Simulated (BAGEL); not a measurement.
**O3 (ozone) at HF/6-31G(d) (density fitting with qzvpp-jkfit, spherical functions)**

Aim: the energy change on altering one bond length of O3 (ozone) at HF/6-31G* (density fitting with qzvpp-jkfit, spherical functions), from 2 runs. 

The results are computed with BAGEL 1.2.2.

8 further runs of the same task are left out: 3 that didn't finish, 5 set aside as unsound or not needed. Runs told in other sessions of the task aren't counted.

**The experiment to reproduce.**

From NIST CCCBDB, for the gas: dipole moment 0.53 D.

How close the calculation comes is told below.

### 1 The system as given

The species is O3 (3 atoms), meant as a singlet with charge 0. SMILES: `O=[O+][O-]`. The coordinates come from a PBE0-D4/def2-TZVP relaxation.

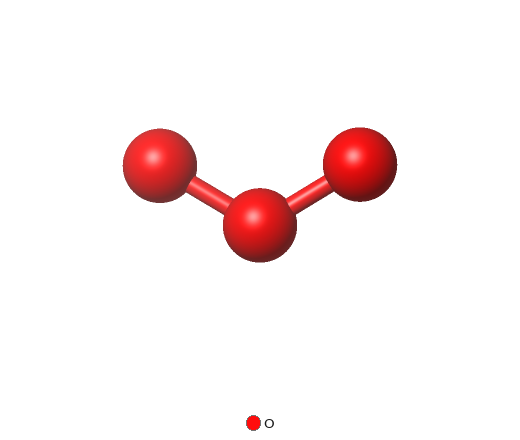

The structure, seen from a chosen angle (oxygen red).

### 2 A single-point energy at HF/6-31G(d) (density fitting with qzvpp-jkfit, spherical functions)

hf.json reads:

```json
{ "bagel": [

{
  "title": "molecule",
  "basis": "6-31gs.json",
  "df_basis": "qzvpp-jkfit",
  "angstrom": true,
  "geometry": [
    { "atom": "O", "xyz": [    0.848700,   -0.535900,    0.409500 ] },
    { "atom": "O", "xyz": [   -0.228900,   -0.317600,   -0.159400 ] },
    { "atom": "O", "xyz": [   -0.619800,    0.853500,   -0.250100 ] }
  ]
},
{
  "title": "hf"
},
{
  "title": "print",
  "file": "orbitals.molden",
  "orbitals": true
}

]}
```

The basis set 6-31G* is read from a file made from the Basis Set Exchange's data (not shown).

Launch:

```
$ BAGEL_NUM_THREADS=1 BAGEL hf.json > hf.out
```

What it wrote:

```text
* using 1 threads per process

  ===============================================================
  ===============================================================

  *** Geometry ***

  { "atom" : "O", "xyz" : [      1.603811,     -1.012704,      0.773843 ] },
  { "atom" : "O", "xyz" : [     -0.432558,     -0.600177,     -0.301222 ] },
  { "atom" : "O", "xyz" : [     -1.171252,      1.612881,     -0.472621 ] },

  Number of auxiliary basis functions:      231

  Since a DF basis is specified, we compute 2- and 3-index integrals:
    o Being stored without compression. Storage requirement is 0.003 GB

  Number of basis functions:       42
  Number of electrons      :       24

    * METHOD: MOLECULE                             0.08

  *** RHF ***

  === Nuclear Repulsion ===
    70.6416483284

      * DIIS with orbital gradients will be used.

  === RHF iteration (6-31gs.json) ===
      0       -224.12118758          0.03658047           0.01
      1       -224.15844323          0.03141322           0.01
      2       -224.25193540          0.00287685           0.01
      3       -224.25379207          0.00075395           0.01
      4       -224.25403177          0.00030038           0.01
      5       -224.25407552          0.00014453           0.01
      6       -224.25408478          0.00004045           0.01
      7       -224.25408543          0.00001101           0.01
      8       -224.25408547          0.00000394           0.01
      9       -224.25408547          0.00000199           0.01
     10       -224.25408547          0.00000048           0.01
     11       -224.25408547          0.00000021           0.01
     12       -224.25408547          0.00000012           0.01
     13       -224.25408547          0.00000004           0.01
     14       -224.25408547          0.00000002           0.01
     15       -224.25408547          0.00000001           0.01
    * SCF iteration converged.

    * Permanent dipole moment:
           (    0.169934,     0.235750,     0.118334) a.u.

    * METHOD: HF                                   0.22

    * METHOD: PRINT                                0.01

  ===============================================================
```

Run time: 0.72 s. Hardware: 1 thread of Intel Xeon Platinum 8259CL at 2.50GHz (Skylake/Cascade Lake), shared host; peak memory 0.08 GiB.

### 3 The distorted shape

job.json reads:

```json
{ "bagel" : [

{
  "title" : "molecule",
  "basis" : "6-31gs.json",
  "df_basis" : "qzvpp-jkfit",
  "angstrom" : true,
  "geometry" : [
    { "atom" : "O", "xyz" : [    1.317788,   -1.941243,    0.518342 ] },
    { "atom" : "O", "xyz" : [    0.240188,   -1.722943,   -0.050558 ] },
    { "atom" : "O", "xyz" : [   -0.619800,    0.853500,   -0.250100 ] }
  ]
},
{ "title" : "hf" },
{ "title" : "print", "file" : "orbitals.molden", "orbitals" : true }

]}
```

The basis set 6-31G* is read from a file made from the Basis Set Exchange's data (not shown).

Launch:

```
$ BAGEL_NUM_THREADS=1 BAGEL job.json > job.out
```

What it wrote:

```text
* using 1 threads per process

  ===============================================================
  ===============================================================

  *** Geometry ***

  { "atom" : "O", "xyz" : [      2.490258,     -3.668418,      0.979524 ] },
  { "atom" : "O", "xyz" : [      0.453890,     -3.255890,     -0.095541 ] },
  { "atom" : "O", "xyz" : [     -1.171252,      1.612881,     -0.472621 ] },

  Number of auxiliary basis functions:      231

  Since a DF basis is specified, we compute 2- and 3-index integrals:
    o Being stored without compression. Storage requirement is 0.003 GB

  Number of basis functions:       42
  Number of electrons      :       24

    * METHOD: MOLECULE                             0.09

  *** RHF ***

  === Nuclear Repulsion ===
    49.5067810838

      * DIIS with orbital gradients will be used.

  === RHF iteration (6-31gs.json) ===
      0       -222.51524434          0.05416431           0.01
      1       -213.62381682          0.12627099           0.01
      2       -223.56967366          0.03836097           0.01
      3       -223.78461137          0.03256300           0.01
      4       -224.09068555          0.01399540           0.01
      5       -224.16897643          0.00726257           0.01
      6       -224.17667177          0.00284746           0.01
      7       -224.17919961          0.00077698           0.01
      8       -224.17941502          0.00013844           0.01
      9       -224.17942157          0.00004629           0.01
     10       -224.17942252          0.00002615           0.01
     11       -224.17942292          0.00001763           0.01
     12       -224.17942306          0.00001321           0.01
     13       -224.17942316          0.00000876           0.01
     14       -224.17942323          0.00000791           0.01
     15       -224.17942329          0.00000783           0.01
     16       -224.17942341          0.00000771           0.01
     17       -224.17942399          0.00000714           0.01
     18       -224.17942593          0.00000538           0.01
     19       -224.17942644          0.00000396           0.01
     20       -224.17942699          0.00000212           0.01
     21       -224.17942704          0.00000083           0.01
     22       -224.17942705          0.00000040           0.01
     23       -224.17942705          0.00000020           0.01
     24       -224.17942705          0.00000007           0.01
     25       -224.17942705          0.00000006           0.01
     26       -224.17942705          0.00000004           0.01
     27       -224.17942705          0.00000003           0.01
     28       -224.17942705          0.00000003           0.01
     29       -224.17942705          0.00000001           0.02
     30       -224.17942705          0.00000000           0.02
    * SCF iteration converged.

    * Permanent dipole moment:
           (   -0.054260,     0.067143,    -0.022698) a.u.

    * METHOD: HF                                   0.43

    * METHOD: PRINT                                0.00

  ===============================================================
```

Run time: 0.89 s. Hardware: 1 thread of Intel Xeon Platinum 8259CL at 2.50GHz (Skylake/Cascade Lake), shared host; peak memory 0.08 GiB.

### 4 Results

Level: HF/6-31G* (density fitting with qzvpp-jkfit, spherical functions).

```
                                                         quantity          value
                                        first shape: total energy  -224.25409 Eh
                                       first shape: dipole moment         0.80 D
                                         first shape: HOMO energy      -13.26 eV
                                         first shape: LUMO energy       -0.59 eV
                                       first shape: HOMO–LUMO gap       12.68 eV
                                    distorted shape: total energy  -224.17943 Eh
                                   distorted shape: dipole moment         0.23 D
                                     distorted shape: HOMO energy      -13.33 eV
                                     distorted shape: LUMO energy        0.20 eV
                                   distorted shape: HOMO–LUMO gap       13.53 eV
energy change with the O2–O3 bond stretched from 1.238 to 2.724 Å       2.032 eV
```

In words: With the O2–O3 bond stretched from 1.238 to 2.724 Å the energy rises by 2.03 eV (196 kJ/mol). The first shape isn't relaxed at this level, so the change isn't measured from a minimum. A restricted reference can't describe the breaking bond well at this length. Experiment gives 0.53 D for the dipole moment (NIST CCCBDB), so the computed value is 0.27 D (50 %) too high.
